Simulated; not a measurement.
# Geometry relaxation, with input and output: CH$_{5}$B$_{3}$

- system: CH$_{5}$B$_{3}$
- method: RKS PBE0-D4/def2-TZVP

Figures and captions count atoms from 1; the log counts them from 0 in places.

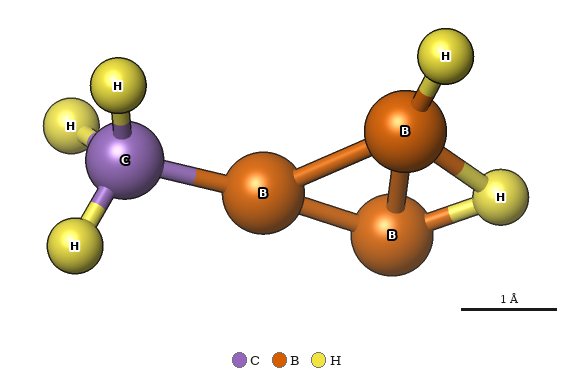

**Figure 1.** The starting structure (ball-and-stick view, seen at a tilt). Bond lengths as drawn: B–B 1.51 to 1.75 Å, B–C 1.55 Å, B–H 1.20 to 1.42 Å and C–H 1.11 Å.

## Input
```yaml
crystal:
  periodic: [false, false, false]
  atoms:
    - {symbol: C, position_ang: [-0.443299, 1.339772, -0.994167]}
    - {symbol: B, position_ang: [0.284670, 0.331465, -0.069394]}
    - {symbol: B, position_ang: [0.349347, -1.412166, -0.171785]}
    - {symbol: B, position_ang: [1.040570, -0.521684, 0.913363]}
    - {symbol: H, position_ang: [-1.003681, 0.851121, -1.818709]}
    - {symbol: H, position_ang: [-1.166168, 1.947667, -0.409582]}
    - {symbol: H, position_ang: [0.287186, 2.040240, -1.452233]}
    - {symbol: H, position_ang: [-0.043023, -2.335543, -0.838390]}
    - {symbol: H, position_ang: [1.158416, -1.786027, 0.934380]}
basis:
  gaussian: {orbitals: def2-TZVP}
hamiltonian: {xc: pbe0, dispersion: d4}
relax: {f_tol: 0.005, max_steps: 200}
```

Command:
```bash
dft run in.yaml --threads 2 --pin off --events-out ev --progress --plain --max-ram 4352MiB
```

## What the program printed
```
Functional definition: PBE0
  name "PBE0"
  cite "Adamo & Barone, J. Chem. Phys. 110, 6158 (1999) doi:10.1063/1.478522"
  cite "Perdew, Burke & Ernzerhof, Phys. Rev. Lett. 77, 3865 (1996) doi:10.1103/PhysRevLett.77.3865"
  parent pbe
  parameter a = 0.25
  parameter kappa = 0.804
  parameter beta = 0.06672455060314922
  exchange = (1 - a)*pbe_x(kappa = kappa, mu = beta*pi^2/3) + a*exact_x
  correlation = pbe_c(beta = beta)
907 factors; their error is unknown
mean field evaluation 1: about -3133.8213 eV, gradient 5.3e1 eV
mean field evaluation 2: about -3130.7989 eV, gradient 5.8e1 eV
mean field evaluation 4: about -3141.0976 eV, gradient 3.8e0 eV
mean field evaluation 8: about -3141.1411 eV, gradient 2.7e-1 eV
mean field evaluation 16: about -3141.1385 eV, gradient 1.1e-4 eV
mean field -3141.13846589 eV, -115.4347094813 hartree, gradient 2.7e-5 eV, S^2 0.000000; 0 other end points of the search recorded, 0 dependent functions left out
the calculation of the forces begins
reference -3141.13849962 eV, -115.4347107210 hartree; 13, 13 occupied and 141, 141 virtual orbitals, 907 factors
relax step   1: F+E_penalty+E_count = -3141.25010288 eV  Δ(F+E_penalty+E_count) = +0.000e0 eV  max|allowed force component| = 9.508e-1 eV/Å  Δτ_max = 0.0000 Å  (29 SCF iters, accepted)
these checks for a lower state are left out or cut short: starts, cluster_reference, orbital_swaps, neighbouring_geometries, increment
907 factors; their error is unknown
mean field -3141.18075875 eV, -115.4362637154 hartree, gradient 1.0e-5 eV, S^2 0.000000; 0 other end points of the search recorded, 0 dependent functions left out
the calculation of the forces begins
reference -3141.18079239 eV, -115.4362649514 hartree; 13, 13 occupied and 141, 141 virtual orbitals, 907 factors
relax step   2: F+E_penalty+E_count = -3141.29279698 eV  Δ(F+E_penalty+E_count) = -4.269e-2 eV  max|allowed force component| = 4.490e-1 eV/Å  Δτ_max = 0.0200 Å  (34 SCF iters, accepted)
these checks for a lower state are left out or cut short: starts, cluster_reference, orbital_swaps, neighbouring_geometries, increment
907 factors; their error is unknown
mean field evaluation 32: about -3141.1882 eV, gradient 9.7e-6 eV
mean field -3141.18815536 eV, -115.4365355357 hartree, gradient 9.7e-6 eV, S^2 0.000000; 0 other end points of the search recorded, 0 dependent functions left out
the calculation of the forces begins
reference -3141.18818894 eV, -115.4365367696 hartree; 13, 13 occupied and 141, 141 virtual orbitals, 907 factors
relax step   3: F+E_penalty+E_count = -3141.30038111 eV  Δ(F+E_penalty+E_count) = -7.584e-3 eV  max|allowed force component| = 4.287e-2 eV/Å  Δτ_max = 0.0136 Å  (34 SCF iters, accepted)
these checks for a lower state are left out or cut short: starts, cluster_reference, orbital_swaps, neighbouring_geometries, increment
907 factors; their error is unknown
mean field -3141.18782402 eV, -115.4365233591 hartree, gradient 9.6e-6 eV, S^2 0.000000; 0 other end points of the search recorded, 0 dependent functions left out
the calculation of the forces begins
reference -3141.18785759 eV, -115.4365245927 hartree; 13, 13 occupied and 141, 141 virtual orbitals, 907 factors
relax step   4: F+E_penalty+E_count = -3141.29997702 eV  Δ(F+E_penalty+E_count) = +4.041e-4 eV  max|allowed force component| = 1.667e-1 eV/Å  Δτ_max = 0.0082 Å  (34 SCF iters, rejected (line search))
these checks for a lower state are left out or cut short: starts, cluster_reference, orbital_swaps, neighbouring_geometries, increment
907 factors; their error is unknown
mean field -3141.18839464 eV, -115.4365443290 hartree, gradient 9.7e-6 eV, S^2 0.000000; 0 other end points of the search recorded, 0 dependent functions left out
the calculation of the forces begins
reference -3141.18842821 eV, -115.4365455627 hartree; 13, 13 occupied and 141, 141 virtual orbitals, 907 factors
relax step   5: F+E_penalty+E_count = -3141.30060404 eV  Δ(F+E_penalty+E_count) = -2.229e-4 eV  max|allowed force component| = 5.994e-3 eV/Å  Δτ_max = 0.0040 Å  (35 SCF iters, accepted)
these checks for a lower state are left out or cut short: starts, cluster_reference, orbital_swaps, neighbouring_geometries, increment
907 factors; their error is unknown
mean field -3141.18839047 eV, -115.4365441759 hartree, gradient 9.7e-6 eV, S^2 0.000000; 0 other end points of the search recorded, 0 dependent functions left out
the calculation of the forces begins
reference -3141.18842404 eV, -115.4365454095 hartree; 13, 13 occupied and 141, 141 virtual orbitals, 907 factors
relax step   6: F+E_penalty+E_count = -3141.30061513 eV  Δ(F+E_penalty+E_count) = -1.109e-5 eV  max|allowed force component| = 4.426e-3 eV/Å  Δτ_max = 0.0023 Å  (35 SCF iters, accepted)
907 factors; their error is unknown
mean field evaluation 64: about -3141.1907 eV, gradient 5.8e-2 eV
```

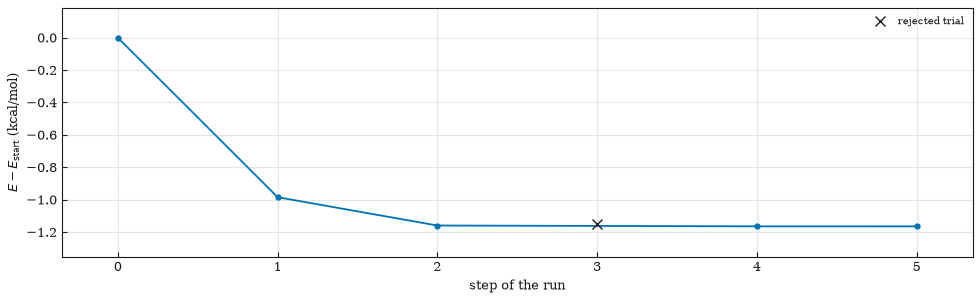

**Figure 2.** Progress of the relaxation, step by step (the first geometry is step 0 here and step 1 in the log).

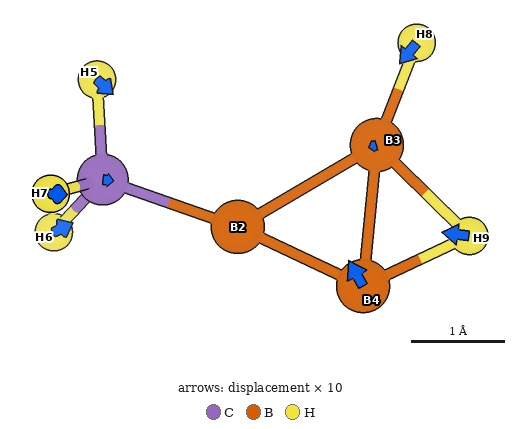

**Figure 3.** The starting structure with the displacements as blue arrows, magnified 10 times (ball-and-stick view, seen at a tilt). The two geometries are laid on each other by the best rigid fit. The atom that moves furthest after the best rigid fit is B4 (0.033 Å). By element the largest moves are B 0.033 Å, H 0.031 Å, C 0.013 Å. Among the contacts that change: B3–B4 1.565 → 1.534 Å, B2–B4 1.505 → 1.475 Å, B4–H9 1.270 → 1.246 Å, B3–H8 1.205 → 1.182 Å. After 5 geometry steps the energy has fallen by 1.16 kcal/mol. Largest force component: 0.95 eV/Å at the start, 0.0044 eV/Å at the end. The line search rejected the trial step at point 3 (counted from 0) and went back. (Atoms are counted from 1 in the order of the input.)

```
mean field -3141.18839047 eV, -115.4365441759 hartree, gradient 6.2e-5 eV, S^2 0.000000; 1 other end points of the search recorded, 0 dependent functions left out
the calculation of the forces begins
reference -3141.18842404 eV, -115.4365454095 hartree; 13, 13 occupied and 141, 141 virtual orbitals, 907 factors
Total energy: -3141.30064870 eV, -115.4406695896 hartree
Atom 0 at    -0.438036     1.329451    -0.988467 Å, force    -0.000261     0.000910    -0.000360 eV/Å
Atom 1 at     0.286217     0.326583    -0.070049 Å, force     0.000428     0.000059     0.000299 eV/Å
Atom 2 at     0.347442    -1.402138    -0.173252 Å, force    -0.001639     0.004426    -0.001045 eV/Å
Atom 3 at     1.023567    -0.521627     0.884953 Å, force     0.000573    -0.002982    -0.000607 eV/Å
Atom 4 at    -0.985978     0.844259    -1.800900 Å, force     0.000544    -0.000557     0.000349 eV/Å
Atom 5 at    -1.153228     1.925381    -0.414156 Å, force    -0.000157    -0.000520    -0.000973 eV/Å
Atom 6 at     0.279353     2.022002    -1.438132 Å, force    -0.000926    -0.000257    -0.000006 eV/Å
Atom 7 at    -0.041832    -2.307580    -0.826205 Å, force    -0.000043     0.000314    -0.000094 eV/Å
Atom 8 at     1.146512    -1.761485     0.919692 Å, force     0.001480    -0.001393     0.002437 eV/Å
Dipole moment:    -0.099638    -0.133272    -0.156900 e Å
```

## Trajectory as extended XYZ (Å, eV, eV/Å), 6 frames, from step=1 to step=6
```
9
Properties=species:S:1:pos:R:3:forces:R:3 step=1 energy=-3141.25010
C    -0.4433    1.3398   -0.9942   -0.1205   0.2550  -0.1494
B     0.2847    0.3315   -0.0694    0.3065  -0.5579   0.3754
B     0.3493   -1.4122   -0.1718    0.1202   0.0869   0.1710
B     1.0406   -0.5217    0.9134   -0.6550  -0.1562  -0.9508
H    -1.0037    0.8511   -1.8187    0.2812   0.2183   0.4107
H    -1.1662    1.9477   -0.4096    0.3493  -0.2887  -0.2926
H     0.2872    2.0402   -1.4522   -0.3654  -0.3359   0.2206
H    -0.0430   -2.3355   -0.8384    0.1725   0.3967   0.2972
H     1.1584   -1.7860    0.9344   -0.0890   0.3818  -0.0821
9
Properties=species:S:1:pos:R:3:forces:R:3 step=2 energy=-3141.29280
C    -0.4395    1.3340   -0.9896   -0.0466   0.0713  -0.0596
B     0.2835    0.3255   -0.0723    0.1342  -0.1806   0.1699
B     0.3465   -1.4063   -0.1761    0.1300   0.1246   0.1994
B     1.0295   -0.5191    0.8972   -0.3000  -0.1737  -0.4490
H    -0.9920    0.8483   -1.8047    0.0744   0.0646   0.1091
H    -1.1562    1.9348   -0.4133    0.1037  -0.0893  -0.0770
H     0.2813    2.0280   -1.4434   -0.0989  -0.1025   0.0686
H    -0.0400   -2.3205   -0.8295    0.0459   0.1126   0.0784
H     1.1510   -1.7699    0.9251   -0.0427   0.1730  -0.0397
9
Properties=species:S:1:pos:R:3:forces:R:3 step=3 energy=-3141.30038
C    -0.4381    1.3303   -0.9882   -0.0090  -0.0223  -0.0154
B     0.2837    0.3233   -0.0729    0.0202   0.0429   0.0339
B     0.3467   -1.4014   -0.1749    0.0234  -0.0382   0.0290
B     1.0223   -0.5209    0.8858   -0.0178  -0.0055  -0.0271
H    -0.9882    0.8477   -1.8005   -0.0061  -0.0024  -0.0092
H    -1.1512    1.9271   -0.4132   -0.0098   0.0081   0.0128
H     0.2800    2.0209   -1.4382    0.0143   0.0104  -0.0043
H    -0.0377   -2.3113   -0.8241   -0.0087   0.0000  -0.0118
H     1.1464   -1.7609    0.9197   -0.0065   0.0070  -0.0078
9
Properties=species:S:1:pos:R:3:forces:R:3 step=4 energy=-3141.29998 accepted=F
C    -0.4381    1.3304   -0.9885    0.0039   0.0041   0.0053
B     0.2869    0.3297   -0.0688   -0.0184  -0.0861  -0.0357
B     0.3487   -1.4077   -0.1719   -0.0042   0.1667   0.0118
B     1.0226   -0.5216    0.8838   -0.0056  -0.0269  -0.0115
H    -0.9860    0.8450   -1.8008    0.0025  -0.0059   0.0031
H    -1.1533    1.9263   -0.4144   -0.0044   0.0055  -0.0003
H     0.2790    2.0228   -1.4384    0.0007   0.0059  -0.0028
H    -0.0418   -2.3100   -0.8267   -0.0011  -0.0220  -0.0033
H     1.1461   -1.7600    0.9191    0.0265  -0.0413   0.0334
9
Properties=species:S:1:pos:R:3:forces:R:3 step=5 energy=-3141.30060
C    -0.4382    1.3299   -0.9886   -0.0022  -0.0009  -0.0035
B     0.2855    0.3261   -0.0707    0.0044  -0.0019   0.0060
B     0.3477   -1.4027   -0.1732   -0.0042  -0.0008  -0.0058
B     1.0228   -0.5216    0.8850    0.0000   0.0028  -0.0008
H    -0.9871    0.8456   -1.8010    0.0013  -0.0002   0.0014
H    -1.1525    1.9264   -0.4137    0.0005  -0.0006  -0.0010
H     0.2797    2.0218   -1.4384   -0.0012  -0.0004   0.0006
H    -0.0403   -2.3092   -0.8257   -0.0003   0.0032   0.0002
H     1.1465   -1.7614    0.9198    0.0017  -0.0013   0.0028
9
Properties=species:S:1:pos:R:3:forces:R:3 step=6 energy=-3141.30062
C    -0.4380    1.3295   -0.9885   -0.0003   0.0009  -0.0004
B     0.2862    0.3266   -0.0700    0.0004   0.0001   0.0003
B     0.3474   -1.4021   -0.1733   -0.0016   0.0044  -0.0010
B     1.0236   -0.5216    0.8850    0.0006  -0.0030  -0.0006
H    -0.9860    0.8443   -1.8009    0.0005  -0.0006   0.0003
H    -1.1532    1.9254   -0.4142   -0.0002  -0.0005  -0.0010
H     0.2794    2.0220   -1.4381   -0.0009  -0.0003   0.0000
H    -0.0418   -2.3076   -0.8262    0.0000   0.0003  -0.0001
H     1.1465   -1.7615    0.9197    0.0015  -0.0014   0.0024
```

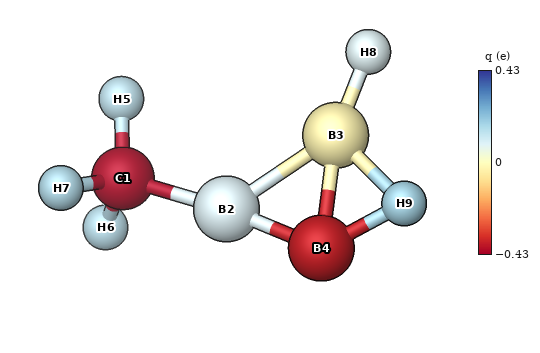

**Figure 4.** Mulliken charges, as the colour of each atom (ball-and-stick view, seen at a tilt; atoms are numbered from 1 in the order of the input). By element: C −0.41, B −0.37 to +0.09 and H +0.08 to +0.17 e.

## Summary

| quantity | value |
| --- | --- |
| outcome | converged |
| total energy | −3141.3006 eV |
| mean-field energy | −3141.1884 eV |
| dispersion energy | −0.1122 eV |
| SCF solution under orbital rotations | stable |
| largest force (length of the vector) at the end | 0.005 eV/Å |
| dipole moment | 1.10 D |
| hardware | 2 threads of Intel Xeon @ 2.50GHz, 11 GiB of memory available, shared host |
| wall time | 30 s (CPU time 51 s) |
| peak memory | 0.28 GiB |
